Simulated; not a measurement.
# Single-point calculation of NaTlO

The run: single-point calculation of NaTlO (P6₃mc, 6 atoms in the cell). Method and program: DFT PBEsol, scalar-relativistic, plane waves, PAW, no spin polarisation.

The structure derives from a Materials Project entry. It belongs to a series of runs on one base structure; here: formal polarisation by the Berry phase.

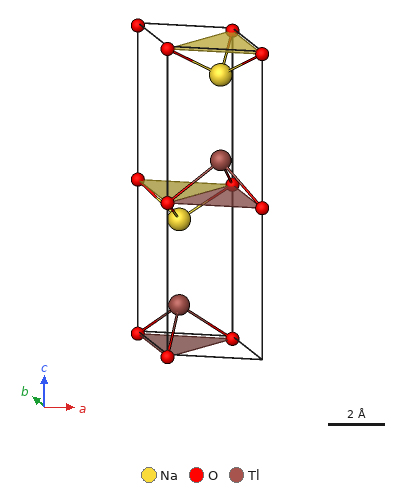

Fig. 1: The input geometry (polyhedral view of the cell of the calculation, seen slightly off an axis; polyhedra are completed across the faces of the cell). An atom can appear more than once, as a periodic image.

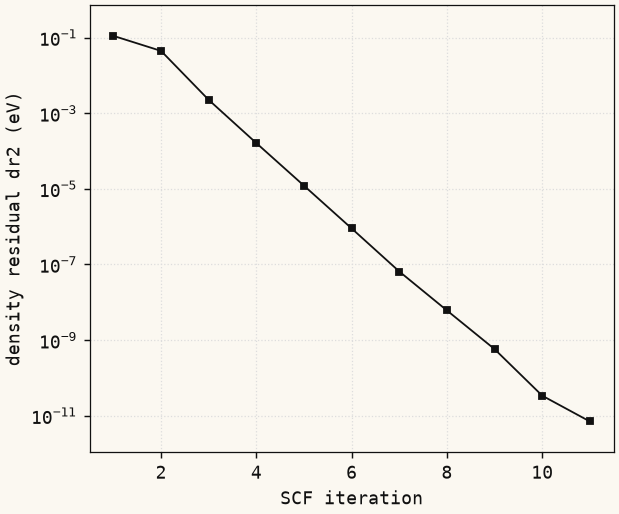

Fig. 2: Convergence of the self-consistent field: density residual dr2 against the SCF iteration. The residual falls at every step.

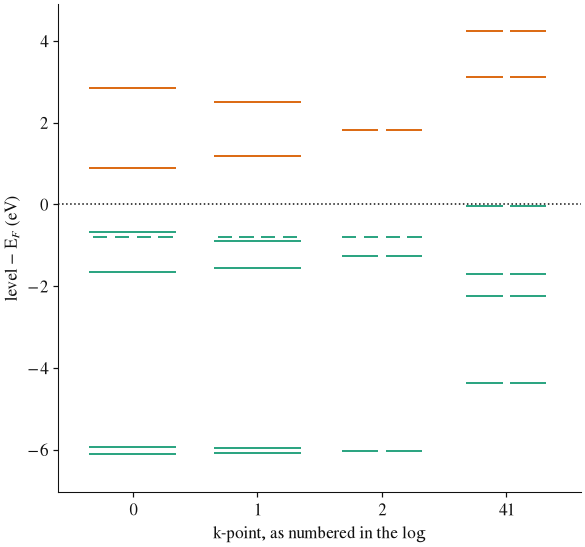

Fig. 3: Kohn–Sham levels near the Fermi level (dotted) at the few k-points that the log prints; levels within 0.02 eV of each other stand side by side. Among these points the highest filled and lowest empty levels are 0.93 eV apart; the gap on the full mesh, 0.89 eV, has an edge at a point that isn't printed.

The input and output of the run follow.

The input
```yaml
crystal:
  lattice:
    - [3.4673225836, 0.0, 0.0]
    - [-1.7336612918, 3.0027894405, 0.0]
    - [0.0, 0.0, 11.4133673727]
  atoms:
    - { symbol: Na, position: [0.6666666667, 0.3333333333, 0.8931101641] }
    - { symbol: Na, position: [0.3333333333, 0.6666666667, 0.3931101641] }
    - { symbol: O, position: [0.0, 0.0, 0.9913481955] }
    - { symbol: O, position: [0.0, 0.0, 0.4913481955] }
    - { symbol: Tl, position: [0.3333333333, 0.6666666667, 0.1155416404] }
    - { symbol: Tl, position: [0.6666666667, 0.3333333333, 0.6155416404] }
basis:
  ecutwfc: 420
  ecutrho_ratio: 4
kpoints:
  mp_grid: { grid: [10, 10, 4] }
hamiltonian:
  xc: pbesol
scf:
  occupations: { method: fixed }
  convergence: { dr2_threshold: 1.0e-11 }
output:
  forces: true
  stress: true
  eigenvalues: true
  polarization: {}
```

Run as:
```bash
dft run input.yaml --threads 8 --pin off --max-ram 15360MiB --backend cpu --events-out ev --progress --plain --runs-dir out
```

What the program printed
```
Engine: dft, x86_64-unknown-linux-gnu
Pseudopotentials: kind: paw
Pseudopotential: Na, paw, valence charge 9, recommended cutoff 420 eV (normal), Na.paw
Pseudopotential: O, paw, valence charge 6, recommended cutoff 420 eV (normal), O.paw
Pseudopotential: Tl, paw, valence charge 13, recommended cutoff 420 eV (normal), Tl.paw
Functional definition: PBEsol
  exchange = pbesol_x
  correlation = pbesol_c
Crystal: 6 atoms, lattice volume = 118.832 Å³
Basis set: ecut = 420 eV, 2313 PW (Γ), exchange–correlation on 48×48×160 points (8 copies of the dense FFT grid, shifted against one another)
Bands: 34, of which v1, the nominal top of the filled ones, is band 28 counted from 1 (27 counted from 0)
Symmetry: 12 space group operations
Space group: P63mc (ITA 186), of the structure as read, at distance tolerance 4.9e-5 Å
k-points: 42 of 400 (time reversal used)
Non-local potential: Na, projectors of the file, l = 0: 3, l = 1: 2, l = 2: 1
Non-local potential: O, projectors of the file, l = 0: 2, l = 1: 2, l = 2: 1
Non-local potential: Tl, projectors of the file, l = 0: 2, l = 1: 2, l = 2: 2, l = 3: 1
PAW form: soft (Blöchl's): semilocal exchange-correlation on the pseudo side does not see the compensation charge
PAW frozen core: Na, regenerated for the run's functional, and the local potential with it (the file was generated under x = pbe(κ = 0.804, μ = 0.2195149727645171), c = pbe(β = 0.06672455060314922))
PAW frozen core: O, regenerated for the run's functional, and the local potential with it (the file was generated under x = pbe(κ = 0.804, μ = 0.2195149727645171), c = pbe(β = 0.06672455060314922))
PAW frozen core: Tl, regenerated for the run's functional, and the local potential with it (the file was generated under x = pbe(κ = 0.804, μ = 0.2195149727645171), c = pbe(β = 0.06672455060314922))
PAW one-centre angular grid: Na, 110 points (default); XC on 64 Gauss nodes
PAW one-centre angular grid: O, 110 points (default); XC on 64 Gauss nodes
PAW one-centre angular grid: Tl, 590 points (default); XC on 64 Gauss nodes
Initial density: superposition of atomic densities (neutral atoms: chi_scale 0, normalization atom), corrected by the library's trained network
Initial wavefunctions: pseudopotential atomic-orbital guess
Functional: x = pbesol(κ = 0.804, μ = 0.12345679012345678), c = pbesol(β = 0.046)
SCF iter   1: F=—  HF=-26665.368572 eV  |F-HF|=—  |Δ(HF+E_count)|=         —  Δρ=1.03e-2  dr2=1.11e-1  ethr=1.77e-3  ⟨swp⟩=4.5  Hψ=5187  notcnv=0  defer=168
preconditioner: auto → Resta (q_TF=auto, 2.407 Å⁻¹)  ε∞=3.4  [insulator: Δε(μ)=0.841 eV  Ē_g=15.727 eV  n_scr=38 (ndim 8)  ℏωp=24.6 eV  f_vac=0.127  ε∞_Penn≈3.4]
SCF iter   2: F=—  HF=-26665.352175 eV  |F-HF|=—  |Δ(HF+E_count)|=   1.64e-2  Δρ=5.70e-3  dr2=4.44e-2  ethr=1.99e-4  ⟨swp⟩=2.0  Hψ=2691  notcnv=0  defer=166
SCF iter   3: F=—  HF=-26665.344431 eV  |F-HF|=—  |Δ(HF+E_count)|=   7.74e-3  Δρ=1.21e-3  dr2=2.25e-3  ethr=7.94e-5  ⟨swp⟩=2.0  Hψ=1701  notcnv=0  defer=167
SCF iter   4: F=—  HF=-26665.344050 eV  |F-HF|=—  |Δ(HF+E_count)|=   3.81e-4  Δρ=2.96e-4  dr2=1.62e-4  ethr=4.02e-6  ⟨swp⟩=2.1  Hψ=2493  notcnv=0  defer=168
SCF iter   5: F=—  HF=-26665.344068 eV  |F-HF|=—  |Δ(HF+E_count)|=   1.80e-5  Δρ=8.51e-5  dr2=1.21e-5  ethr=2.89e-7  ⟨swp⟩=3.0  Hψ=2543  notcnv=0  defer=78
SCF iter   6: F=—  HF=-26665.344150 eV  |F-HF|=—  |Δ(HF+E_count)|=   8.18e-5  Δρ=2.63e-5  dr2=8.97e-7  ethr=2.16e-8  ⟨swp⟩=2.0  Hψ=2435  notcnv=0  defer=75
SCF iter   7: F=—  HF=-26665.344149 eV  |F-HF|=—  |Δ(HF+E_count)|=   7.91e-7  Δρ=6.36e-6  dr2=6.52e-8  ethr=1.60e-9  ⟨swp⟩=2.0  Hψ=2518  notcnv=0  defer=75
SCF iter   8: F=—  HF=-26665.344149 eV  |F-HF|=—  |Δ(HF+E_count)|=   1.20e-7  Δρ=2.27e-6  dr2=6.08e-9  ethr=1.17e-10  ⟨swp⟩=2.0  Hψ=2099  notcnv=0  defer=75
SCF iter   9: F=—  HF=-26665.344149 eV  |F-HF|=—  |Δ(HF+E_count)|=   9.01e-9  Δρ=7.13e-7  dr2=5.76e-10  ethr=1.09e-11  ⟨swp⟩=2.0  Hψ=2519  notcnv=0  defer=75
SCF iter  10: F=—  HF=-26665.344149 eV  |F-HF|=—  |Δ(HF+E_count)|=  2.95e-10  Δρ=1.36e-7  dr2=3.39e-11  ethr=1.03e-12  ⟨swp⟩=2.0  Hψ=2529  notcnv=0  defer=75
SCF iter  11: F=-26665.344149 eV  HF=-26665.344149 eV  |F-HF|=3.64e-12  |Δ(HF+E_count)|=  2.18e-11  Δρ=7.46e-8  dr2=7.05e-12  ethr=1.00e-12  ⟨swp⟩=10.8  Hψ=7790  notcnv=0
SCF 1 converged in 11 iterations: F = -26665.344149 eV  dr2 = 7.05e-12
  greatest PAW one-centre occupation: 0.999 electrons in one spin orbital (limit 2), on the Na atom at site 1 (counted from 0), in its partial waves of l = 0
NSCF: frozen V_eff on 45 k-points
SCF converged after 11 iterations
Free energy (F): -26665.344149 eV
Harris-Foulkes:  -26665.344149 eV  (|F-HF|=3.64e-12)
Internal energy: -26665.344149 eV  (E = F + TS)
E sigma→0 (E₀):  -26665.344149 eV
Fermi energy:    5.642268 eV
--- Per-component energies (eV) ---
  E_band       = -444.546531
  E_kinetic    = 1258.621538
  E_local      = -5554.633774  (includes V_loc(G=0)·N_el)
  E_nonlocal   = 968.141185
  E_hartree    = 2075.906303
  E_xc         = -680.602498
  E_vxc        = -571.444907  (∫ρ·V_xc dr)
  E_paw        = -20846.720416  (= ΣΔE_a)
  E_vpaw       = -697.048143  (= ΣTr[D̂ρ^β])
  E_aug_tail   = 0.004808  (compensation charges beyond the density's cutoff)
  E_ewald      = -3886.317791
  E_core_change = 0.256493  (= ΣΔE_core)
  E_smearing   = -0.000000  (= −TS)
  E_closure    = 0.000000  (closes the sum)
  Σ components = -26665.344149   (vs F -26665.344149, Δ=0.00e0)
--- Forces (eV/Å), atoms counted from 1 ---
  atom   1  Na    -0.00000000     0.00000000     0.00176730
  atom   2  Na     0.00000000    -0.00000000     0.00176730
  atom   3  O      0.00000000    -0.00000000    -0.00096782
  atom   4  O     -0.00000000     0.00000000    -0.00096782
  atom   5  Tl     0.00000000     0.00000000    -0.00079949
  atom   6  Tl     0.00000000    -0.00000000    -0.00079949
  max |Σ_I F_I| component: 4.44e-8 eV/Å
--- Stress (GPa, compression-positive) ---
       -0.033016      -0.000000      -0.000000
       -0.000000      -0.033016      -0.000000
       -0.000000      -0.000000      -0.009580
  P = ⅓ Tr σ = -0.0252 GPa (-0.252 kbar)
--- Band table (eV; the first three rows and the last of 42) ---
  k-point 0: bands = ["-44.4142", "-44.4142", "-16.5645", "-16.5626", "-16.4715", "-16.4715", "-16.4715", "-16.4715", "-10.5364", "-10.5279", "-4.4265", "-4.4176", "-4.3144", "-4.3144", "-4.3141", "-4.3141", "-4.0163", "-4.0163", "-4.0159", "-4.0159", "-0.4710", "-0.3001", "3.9777", "4.8444", "4.8444", "4.8466", "4.8466", "4.9654", "6.5344", "8.4993", "10.5919", "13.1491", "16.1007", "16.1484"]
  k-point 1: bands = ["-44.4142", "-44.4142", "-16.5642", "-16.5629", "-16.4715", "-16.4715", "-16.4715", "-16.4715", "-10.5352", "-10.5291", "-4.4252", "-4.4189", "-4.3144", "-4.3144", "-4.3142", "-4.3142", "-4.0162", "-4.0162", "-4.0159", "-4.0159", "-0.4474", "-0.3266", "4.0840", "4.7496", "4.8447", "4.8447", "4.8462", "4.8462", "6.8366", "8.1427", "11.0044", "12.7045", "16.1596", "16.1596"]
  k-point 2: bands = ["-44.4142", "-44.4142", "-16.5636", "-16.5636", "-16.4715", "-16.4715", "-16.4715", "-16.4715", "-10.5322", "-10.5322", "-4.4221", "-4.4221", "-4.3143", "-4.3143", "-4.3143", "-4.3143", "-4.0161", "-4.0161", "-4.0161", "-4.0161", "-0.3884", "-0.3884", "4.3733", "4.3733", "4.8455", "4.8455", "4.8455", "4.8455", "7.4694", "7.4694", "11.8400", "11.8400", "16.1872", "16.1872"]
  k-point 41: bands = ["-44.4095", "-44.4095", "-16.5513", "-16.5513", "-16.5316", "-16.5316", "-16.5152", "-16.5152", "-10.2281", "-10.2281", "-4.2791", "-4.2791", "-4.1797", "-4.1797", "-4.1014", "-4.1014", "-4.0346", "-4.0346", "-3.8384", "-3.8384", "1.2632", "1.2632", "3.3995", "3.3995", "3.9398", "3.9398", "5.6056", "5.6056", "8.7453", "8.7453", "9.8912", "9.8912", "11.5728", "11.5728"]
--- Formal polarisation (Berry phase): one branch of a lattice of values; only differences between neighbouring runs are physical ---
  axis  mesh            electronic          ionic      p = total  spread (rad)  least overlap  resolved gap  δp at fixed H ≤   (phases in cycles; p mod 1; gap in eV; gap and δp judge the states as solved, not the mesh's step, its correction or the SCF's stop)
  b1    10×10×4        -0.00000000    22.00000000    22.00000000      0.000000         0.8754        1.5689           4.4e-6
  b2    10×10×4         0.00000000    22.00000000    22.00000000      0.000000         0.8754        1.5689           4.4e-6
  b3    10×10×4         0.80705558    29.97624395    30.78329953      0.499059         0.9389        1.5689           1.3e-6
  quantum along a1:   0.02917839 e/Å² =    46.748935 µC/cm²
  quantum along a2:   0.02917839 e/Å² =    46.748935 µC/cm²
  quantum along a3:   0.09604635 e/Å² =   153.883220 µC/cm²
  P = (  0.32096229,   0.55592299,   2.95662361) e/Å² = (  514.238280,   890.686828,  4737.033256) µC/cm²  (mod the quanta)
```

Summary

- outcome: converged
- space group (tolerance 0.01 Å): P6₃mc (186)
- electrons treated: 56
- free energy: −26665.3441 eV
- Fermi energy: 5.642 eV
- gap on the k-point mesh: 0.89 eV
- pressure: −0.03 GPa
- largest force (length of the vector): 0.002 eV/Å
- hardware: 8 threads of AMD EPYC (Zen 3), 32 GiB of memory available, shared host
- wall time: 5.8 s (CPU time 41 s)
- peak memory: 0.94 GiB

Spin–orbit coupling is left out, which matters for Tl.
